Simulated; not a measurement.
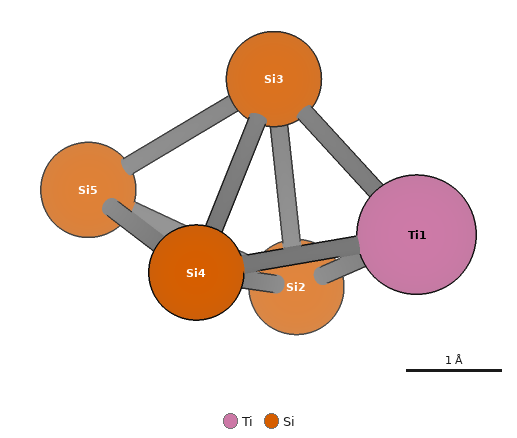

Figure 1. The structure as given in the input (ball-and-stick view, seen at a tilt; atoms are numbered from 1 in the order of the input). Sticks mark near contacts.

TiSi₄ (charge −1): single-point calculation

TiSi₄, charge −1, multiplicity 2, computed with UKS LC-wPBE with omega 0.3 1/bohr/def2-SVP.

The geometry comes from this level: r2SCAN-D4/def2-SVP.

Input:
```yaml
crystal:
  periodic: [false, false, false]
  atoms:
    - {symbol: Ti, position_ang: [1.709273, 0.842114, -0.150447]}
    - {symbol: Si, position_ang: [0.636352, -1.269491, -0.065274]}
    - {symbol: Si, position_ang: [-0.409822, 0.653019, -1.193617]}
    - {symbol: Si, position_ang: [-0.186073, 0.635704, 1.257537]}
    - {symbol: Si, position_ang: [-1.749730, -0.861347, 0.151812]}
basis:
  gaussian: {orbitals: def2-SVP, initial_orbitals: start.molden}
total_charge: -1
magnetization: {spin_polarized: true, initial_magnetization: 1}
hamiltonian: {xc: {name: LC-wPBE, parameters: {omega: 0.3/bohr}}}
scf: {omitted_lower_state_checks: [starts]}
output: {orbitals: {seedname: orbitals}}
```

Hardware: 4 threads of Arm Neoverse V2, 23 GiB of memory available, shared host.

Launched with:
```bash
dft run in.yaml --threads 4 --pin off --events-out ev --progress --plain --max-ram 4787MiB
```

Log:
```
Functional definition: LC-wPBE
  name "LC-wPBE"
  cite "Vydrov & Scuseria, J. Chem. Phys. 125, 234109 (2006) doi:10.1063/1.2409292"
  cite "Heyd & Scuseria, J. Chem. Phys. 120, 7274 (2004) doi:10.1063/1.1668634"
  cite "Ernzerhof & Perdew, J. Chem. Phys. 109, 3313 (1998) doi:10.1063/1.476928"
  cite "Perdew, Burke & Ernzerhof, Phys. Rev. Lett. 77, 3865 (1996) doi:10.1103/PhysRevLett.77.3865"
  parent pbe
  parameter omega = 0.4/bohr
  exchange = pbe_x_sr(omega) + exact_x_lr(omega)
  correlation = pbe_c
  with omega = 0.3/bohr from the input
these checks for a lower state are left out or cut short: starts
1164 factors; their error is unknown
348 factors; integrals over basis functions are off by at most 6.3e-5 eV
mean field evaluation 1: about -54593.2523 eV, gradient 5.8e0 eV
mean field evaluation 2: about -54593.5676 eV, gradient 4.1e-1 eV
mean field evaluation 4: about -54593.4574 eV, gradient 1.0e-1 eV
mean field evaluation 8: about -54593.4564 eV, gradient 8.8e-2 eV
mean field evaluation 16: about -54593.4591 eV, gradient 1.5e-1 eV
mean field -54593.45949378 eV, -2006.2726316206 hartree, gradient 7.6e-6 eV, S^2 0.881258; 0 other end points of the search recorded, 0 dependent functions left out
reference -54593.45949379 eV, -2006.2726316210 hartree; 40, 39 occupied and 63, 64 virtual orbitals, 1164 factors
Total energy: -54593.45949379 eV, -2006.2726316210 hartree
Checks for a lower state left out: starts
```

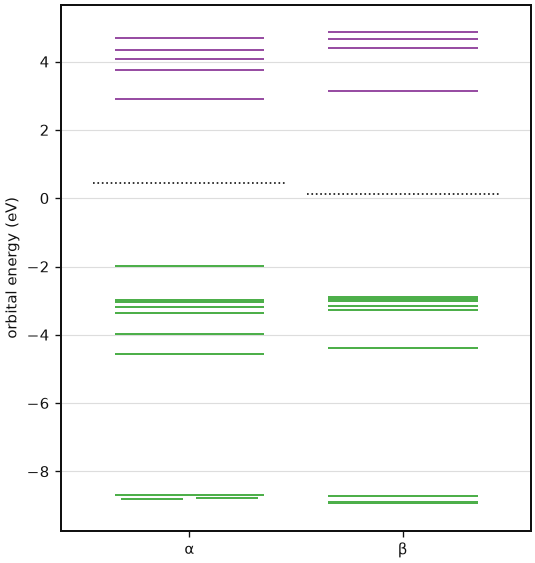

Figure 2. Orbital energies near the frontier for α and β spins; the dotted line parts filled from empty levels, and levels within 0.02 eV of each other stand side by side. α: highest filled −1.98 eV, lowest empty 2.89 eV, 4.87 eV apart; β: highest filled −2.88 eV, lowest empty 3.13 eV, 6.01 eV apart.

Key numbers:

```json
{"quantity": "outcome", "value": "converged"}
{"quantity": "total energy", "value": "−54593.4595 eV"}
{"quantity": "⟨S²⟩", "value": "0.881"}
{"quantity": "SCF solution under orbital rotations", "value": "stable"}
{"quantity": "HOMO (either spin)", "value": "−1.98 eV"}
{"quantity": "LUMO (either spin)", "value": "2.89 eV"}
{"quantity": "wall time", "value": "34 s (CPU time 2.2 min)"}
{"quantity": "peak memory", "value": "0.36 GiB"}
```

Remarks:

⟨S²⟩ is 0.88 against 0.75 for a pure state: the solution is spin-contaminated.
